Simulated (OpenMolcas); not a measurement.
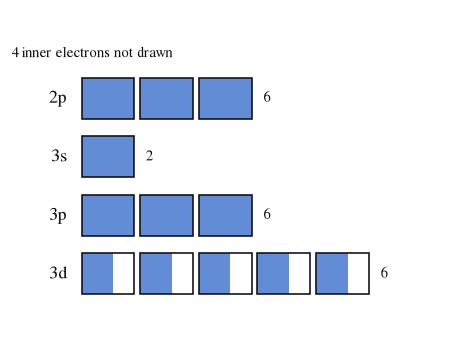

The outer shells of the leading configuration of the lowest level: a box for each of the 2l + 1 orbitals, shaded by the share of the shell that is filled, with the electron count at the right.

## Run report: Fe²⁺, multiconfigurational calculation (part 1 of 2)

System: Fe²⁺, among 6 point charges of −1.2 e at 2.07 Å, trigonal prism (D3h), axial distortion 0.87, whose field is part of the energies.
Method: state-averaged CASSCF, active space 6 electrons in the shell 3d, basis ANO-RCC-VDZP, DKH2 scalar Hamiltonian, spin-orbit coupling by RASSI with atomic mean-field integrals (OpenMolcas).

The input:
```
&GATEWAY
Coord
1

Fe 0.0 0.0 0.0
Basis=ANO-RCC-VDZP
Group=NoSym
NoMove
AngMom=0.0 0.0 0.0
AMFI
XField
6 Angstrom 0
1.404242 0.000000 1.520857 -1.200000
-0.702121 1.216109 1.520857 -1.200000
-0.702121 -1.216109 1.520857 -1.200000
1.404242 0.000000 -1.520857 -1.200000
-0.702121 1.216109 -1.520857 -1.200000
-0.702121 -1.216109 -1.520857 -1.200000
&SEWARD
&RASSCF
FileOrb=start.orb
Symmetry=1
Spin=5
nActEl=6 0 0
Inactive=9
Ras2=5
CIRoot=5 5 1
SDav=5
CIMx=300
Iter=120 100
PrWF=0.3
OrbListing=Nothing
MaxOrb=0
>>> COPY $Project.JobIph JOB001
&RASSCF
FileOrb=start.orb
Symmetry=1
Spin=3
nActEl=6 0 0
Inactive=9
Ras2=5
CIRoot=45 45 1
SDav=45
CIMx=300
Iter=120 100
PrWF=0.3
OrbListing=Nothing
MaxOrb=0
>>> COPY $Project.JobIph JOB002
&RASSCF
FileOrb=start.orb
Symmetry=1
Spin=1
nActEl=6 0 0
Inactive=9
Ras2=5
CIRoot=50 50 1
SDav=50
CIMx=300
Iter=120 100
PrWF=0.3
OrbListing=Nothing
MaxOrb=0
>>> COPY $Project.JobIph JOB003
&RASSI
NrOfJobIphs=3 5 45 50
1 2 3 4 5
1 2 3 4 5 6 7 8 9 10 11 12 13 14 15 16 17 18 19 20 21 22 23 24 25 26 27
28 29 30 31 32 33 34 35 36 37 38 39 40 41 42 43 44 45
1 2 3 4 5 6 7 8 9 10 11 12 13 14 15 16 17 18 19 20 21 22 23 24 25 26 27
28 29 30 31 32 33 34 35 36 37 38 39 40 41 42 43 44 45 46 47 48 49 50
IphNames
JOB001
JOB002
JOB003
EJob
SpinOrbit
DIPRint=1.0
SOCoupling=1000.0
Subsets=2
Property=9
'ANGMOM' 1 'ANGMOM' 2 'ANGMOM' 3 'MLTPL  1' 1 'MLTPL  1' 2 'MLTPL  1' 3
'AMFI' 1 'AMFI' 2 'AMFI' 3
SOProperty=3
'ANGMOM' 1 'ANGMOM' 2 'ANGMOM' 3
```

The file start.orb holds starting orbitals from an earlier step. A driver script formed the levels outside the program, from RASSI's spin-orbit matrix and the active-space energies, averaged over the components of each term or state.

Log (extracts):
```
--- SEWARD ---
Basis set label: FE.ANO-RCC...5S4P2D1F.

      Electronic valence basis set:
      ------------------
      Associated Effective Charge  26.000000 au
      Associated Actual Charge     26.000000 au
      Nuclear Model: Point charge

      Shell  nPrim  nBasis  Cartesian Spherical Contaminant
         s      21       5        X
         p      15       4        X
         d      10       2                 X
         f       6       1                 X
                  Relativistic Douglas-Kroll-Hess integrals:
                    - DKH order of Hamiltonian: 2
                    - DKH order of Properties : 0
                  Atomic mean-field integrals
--- RASSCF ---
Wave function specifications:
      -----------------------------

      Number of closed shell electrons          18
      Number of electrons in active shells       6
      Max number of holes in RAS1 space          0
      Max nr of electrons in RAS3 space          0
      Number of inactive orbitals                9
      Number of active orbitals                  5
      Number of secondary orbitals              20
      Spin quantum number                      2.0
      State symmetry                             1
Orbital specifications:
      -----------------------

      Symmetry species                           1
                                                 a
      Frozen orbitals                            0
      Inactive orbitals                          9
      Active orbitals                            5
      RAS1 orbitals                              0
      RAS2 orbitals                              5
      RAS3 orbitals                              0
      Secondary orbitals                        20
      Deleted orbitals                           0
      Number of basis functions                 34
      Number of CSFs                             5
      Number of root(s) required                 5
      Iter CI   SX   CI       RASSCF       Energy    max ROT     max BLB   max BLB  Level Ln srch  Step   QN
          iter iter root      energy       change     param      element    value   shift minimum  type update
 Nr of preliminary CI iterations:   1
      Total energies have been shifted. Add                -1000.00 au
        1   1    8    0  -274.15870694    0.00E+00   8.66E-02   13  26 1  1.72E-01*  0.20   0.00    SX    NO
        2   1    8    0  -274.19135870   -3.27E-02* -4.28E-02    8  21 1  1.56E-01*  0.38   0.00    SX    NO
        3   1    8    0  -274.20250012   -1.11E-02* -2.58E-02    9  22 1 -7.79E-02*  0.26   0.00    SX    NO
        4   1    8    0  -274.20554675   -3.05E-03* -1.61E-02    8  21 1  5.01E-02*  0.33   0.00    SX    NO
        5   1    8    0  -274.20685801   -1.31E-03*  5.80E-03    9  22 1 -3.19E-02*  0.29   0.63    QN   YES
        6   1    7    0  -274.20761507   -7.57E-04* -2.75E-03   12  15 1  2.06E-03*  0.30   1.03    QN   YES
        7   1    6    0  -274.20762933   -1.43E-05* -2.48E-03   12  15 1  1.08E-03*  0.30   1.91    LS   YES
        8   1    6    0  -274.20763351   -4.18E-06* -4.13E-04    8  21 1  9.49E-04*  0.30   1.01    QN   YES
        9   1    5    0  -274.20763428   -7.69E-07*  5.66E-05   12  25 1 -1.01E-04*  0.30   1.13    QN   YES
       10   1    4    0  -274.20763430   -2.14E-08* -2.72E-05   10  23 1  1.89E-05   0.30   1.21    QN   YES
       11   1    4    0  -274.20763430   -1.96E-09  -7.02E-06    9  22 1 -7.94E-06   0.30   1.21    QN   YES
      Convergence after 11 iterations
       12   1    4    0  -274.20763430   -1.19E-10  -7.02E-06   12  25 1  1.26E-06   0.30   1.21    QN   YES
      Natural orbitals and occupation numbers for root  1
      sym 1:   1.000000   1.000000   1.000000   1.000000   2.000000
      Natural orbitals and occupation numbers for root  2
      sym 1:   2.000000   1.000000   1.000000   1.000000   1.000000
      Natural orbitals and occupation numbers for root  3
      sym 1:   1.000000   1.000000   2.000000   1.000000   1.000000
::    RASSCF root number  1 Total energy:  -1274.22550717
::    RASSCF root number  2 Total energy:  -1274.22550717
::    RASSCF root number  3 Total energy:  -1274.20082047
::    RASSCF root number  4 Total energy:  -1274.19316835
::    RASSCF root number  5 Total energy:  -1274.19316835
--- RASSCF ---
Wave function specifications:
      -----------------------------

      Number of closed shell electrons          18
      Number of electrons in active shells       6
      Max number of holes in RAS1 space          0
      Max nr of electrons in RAS3 space          0
      Number of inactive orbitals                9
      Number of active orbitals                  5
      Number of secondary orbitals              20
      Spin quantum number                      1.0
      State symmetry                             1
Orbital specifications:
      -----------------------

      Symmetry species                           1
                                                 a
      Frozen orbitals                            0
      Inactive orbitals                          9
      Active orbitals                            5
      RAS1 orbitals                              0
      RAS2 orbitals                              5
      RAS3 orbitals                              0
      Secondary orbitals                        20
      Deleted orbitals                           0
      Number of basis functions                 34
      Number of CSFs                            45
      Number of root(s) required                45
      Iter CI   SX   CI       RASSCF       Energy    max ROT     max BLB   max BLB  Level Ln srch  Step   QN
          iter iter root      energy       change     param      element    value   shift minimum  type update
 Nr of preliminary CI iterations:   1
      Total energies have been shifted. Add                -1000.00 au
        1   1    7    0  -274.05329295    0.00E+00  -1.06E-02   13  26 1 -2.06E-02*  0.30   0.00    SX    NO
        2   1    8    0  -274.05394227   -6.49E-04*  4.58E-03    9  22 1 -2.09E-02*  0.27   0.00    SX    NO
        3   1    7    0  -274.05407427   -1.32E-04* -3.41E-03    7  21 1  8.90E-03*  0.29   0.00    SX    NO
        4   1    7    0  -274.05412423   -5.00E-05*  2.20E-03    9  22 1 -7.09E-03*  0.28   0.00    SX    NO
        5   1    7    0  -274.05414480   -2.06E-05* -8.62E-04    7  21 1  4.36E-03*  0.28   0.60    QN   YES
        6   1    5    0  -274.05416063   -1.58E-05*  2.15E-04   12  15 1  1.59E-04*  0.28   1.01    QN   YES
        7   1    5    0  -274.05416071   -8.11E-08*  2.31E-04   12  15 1  8.39E-05   0.28   2.08    LS   YES
        8   1    5    0  -274.05416074   -2.98E-08* -2.34E-05   13  26 1  4.47E-05   0.28   1.00    QN   YES
        9   1    4    0  -274.05416074   -3.95E-09  -7.58E-06    7  21 1  4.95E-06   0.28   1.13    QN   YES
      Convergence after  9 iterations
       10   1    4    0  -274.05416074   -1.32E-10  -7.58E-06    7  21 1  2.26E-06   0.28   1.13    QN   YES
      Natural orbitals and occupation numbers for root  1
      sym 1:   1.445410   0.743989   1.621202   0.743988   1.445411
      Natural orbitals and occupation numbers for root  2
      sym 1:   1.445498   0.744068   1.620871   0.744067   1.445497
      Natural orbitals and occupation numbers for root  3
      sym 1:   1.532719   0.593593   1.308123   0.853491   1.712074
::    RASSCF root number  1 Total energy:  -1274.11998408
::    RASSCF root number  2 Total energy:  -1274.11995174
::    RASSCF root number  3 Total energy:  -1274.11968924
::    RASSCF root number  4 Total energy:  -1274.11968924
::    RASSCF root number  5 Total energy:  -1274.11774477
::    RASSCF root number  6 Total energy:  -1274.11774477
::    RASSCF root number  7 Total energy:  -1274.11559582
::    RASSCF root number  8 Total energy:  -1274.11425946
::    RASSCF root number  9 Total energy:  -1274.11425946
::    RASSCF root number 10 Total energy:  -1274.09972807
::    RASSCF root number 11 Total energy:  -1274.09904347
::    RASSCF root number 12 Total energy:  -1274.09904347
::    RASSCF root number 13 Total energy:  -1274.09897822
::    RASSCF root number 14 Total energy:  -1274.09897822
::    RASSCF root number 15 Total energy:  -1274.09609236
::    RASSCF root number 16 Total energy:  -1274.09602281
::    RASSCF root number 17 Total energy:  -1274.09519815
::    RASSCF root number 18 Total energy:  -1274.09519815
::    RASSCF root number 19 Total energy:  -1274.08904554
::    RASSCF root number 20 Total energy:  -1274.08904554
::    RASSCF root number 21 Total energy:  -1274.08698177
::    RASSCF root number 22 Total energy:  -1274.08377501
::    RASSCF root number 23 Total energy:  -1274.08377501
::    RASSCF root number 24 Total energy:  -1274.08194946
::    RASSCF root number 25 Total energy:  -1274.08023097
::    RASSCF root number 26 Total energy:  -1274.08023097
::    RASSCF root number 27 Total energy:  -1274.08013716
::    RASSCF root number 28 Total energy:  -1274.08013716
::    RASSCF root number 29 Total energy:  -1274.07154093
::    RASSCF root number 30 Total energy:  -1274.07144838
--- RASSCF ---
Wave function specifications:
      -----------------------------

      Number of closed shell electrons          18
      Number of electrons in active shells       6
      Max number of holes in RAS1 space          0
      Max nr of electrons in RAS3 space          0
      Number of inactive orbitals                9
      Number of active orbitals                  5
      Number of secondary orbitals              20
      Spin quantum number                      0.0
      State symmetry                             1
Orbital specifications:
      -----------------------

      Symmetry species                           1
                                                 a
      Frozen orbitals                            0
      Inactive orbitals                          9
      Active orbitals                            5
      RAS1 orbitals                              0
      RAS2 orbitals                              5
      RAS3 orbitals                              0
      Secondary orbitals                        20
      Deleted orbitals                           0
      Number of basis functions                 34
      Number of CSFs                            50
      Number of root(s) required                50
      Iter CI   SX   CI       RASSCF       Energy    max ROT     max BLB   max BLB  Level Ln srch  Step   QN
          iter iter root      energy       change     param      element    value   shift minimum  type update
 Nr of preliminary CI iterations:   1
      Total energies have been shifted. Add                -1000.00 au
        1   1    7    0  -273.97785681    0.00E+00  -4.97E-03   11  24 1 -9.65E-03*  0.28   0.00    SX    NO
        2   1    7    0  -273.97801483   -1.58E-04*  2.37E-03    9  22 1 -1.06E-02*  0.27   0.00    SX    NO
        3   1    7    0  -273.97804861   -3.38E-05* -1.76E-03    7  21 1  4.71E-03*  0.28   0.00    SX    NO
        4   1    7    0  -273.97806190   -1.33E-05*  1.17E-03    9  22 1 -3.77E-03*  0.27   0.00    SX    NO
        5   1    6    0  -273.97806767   -5.77E-06*  4.70E-04    8  20 1  2.38E-03*  0.27   0.60    LS   YES
        6   1    5    0  -273.97807233   -4.66E-06*  1.67E-04   12  15 1  1.20E-04*  0.27   1.00    QN   YES
        7   1    5    0  -273.97807241   -7.95E-08*  1.85E-04   12  15 1  6.59E-05   0.27   2.11    LS   YES
        8   1    5    0  -273.97807244   -3.06E-08* -2.05E-05    7  21 1  4.22E-05   0.27   1.00    QN   YES
        9   1    4    0  -273.97807244   -2.84E-09  -1.29E-05    8  20 1  1.38E-05   0.27   1.47    QN   YES
      Convergence after  9 iterations
       10   1    4    0  -273.97807244   -3.62E-10  -1.29E-05    9  22 1 -9.88E-07   0.27   1.47    QN   YES
      Natural orbitals and occupation numbers for root  1
      sym 1:   1.638906   0.553508   0.553508   1.627039   1.627039
      Natural orbitals and occupation numbers for root  2
      sym 1:   1.556882   0.598142   0.916540   1.100305   1.828130
      Natural orbitals and occupation numbers for root  3
      sym 1:   0.598142   0.916540   1.827910   1.557233   1.100175
::    RASSCF root number  1 Total energy:  -1274.07806766
::    RASSCF root number  2 Total energy:  -1274.07512838
::    RASSCF root number  3 Total energy:  -1274.07512838
::    RASSCF root number  4 Total energy:  -1274.06923833
::    RASSCF root number  5 Total energy:  -1274.06923832
::    RASSCF root number  6 Total energy:  -1274.06892882
::    RASSCF root number  7 Total energy:  -1274.06891966
::    RASSCF root number  8 Total energy:  -1274.06270923
::    RASSCF root number  9 Total energy:  -1274.06270923
::    RASSCF root number 10 Total energy:  -1274.05235339
::    RASSCF root number 11 Total energy:  -1274.05235339
::    RASSCF root number 12 Total energy:  -1274.05141655
::    RASSCF root number 13 Total energy:  -1274.05003305
::    RASSCF root number 14 Total energy:  -1274.05003141
::    RASSCF root number 15 Total energy:  -1274.04977656
::    RASSCF root number 16 Total energy:  -1274.04972097
::    RASSCF root number 17 Total energy:  -1274.04587451
::    RASSCF root number 18 Total energy:  -1274.04587451
::    RASSCF root number 19 Total energy:  -1274.04530145
::    RASSCF root number 20 Total energy:  -1274.04530145
::    RASSCF root number 21 Total energy:  -1274.03890538
::    RASSCF root number 22 Total energy:  -1274.03890538
::    RASSCF root number 23 Total energy:  -1274.02701049
::    RASSCF root number 24 Total energy:  -1274.01293844
::    RASSCF root number 25 Total energy:  -1274.01181442
::    RASSCF root number 26 Total energy:  -1274.01181442
::    RASSCF root number 27 Total energy:  -1274.01147270
::    RASSCF root number 28 Total energy:  -1274.01147270
::    RASSCF root number 29 Total energy:  -1273.99532049
::    RASSCF root number 30 Total energy:  -1273.99052462
```

(Continued in part 2.) Outcome of the run: converged.

Cost: the OpenMolcas run behind this took 41 s of wall time on one thread (processor not recorded).
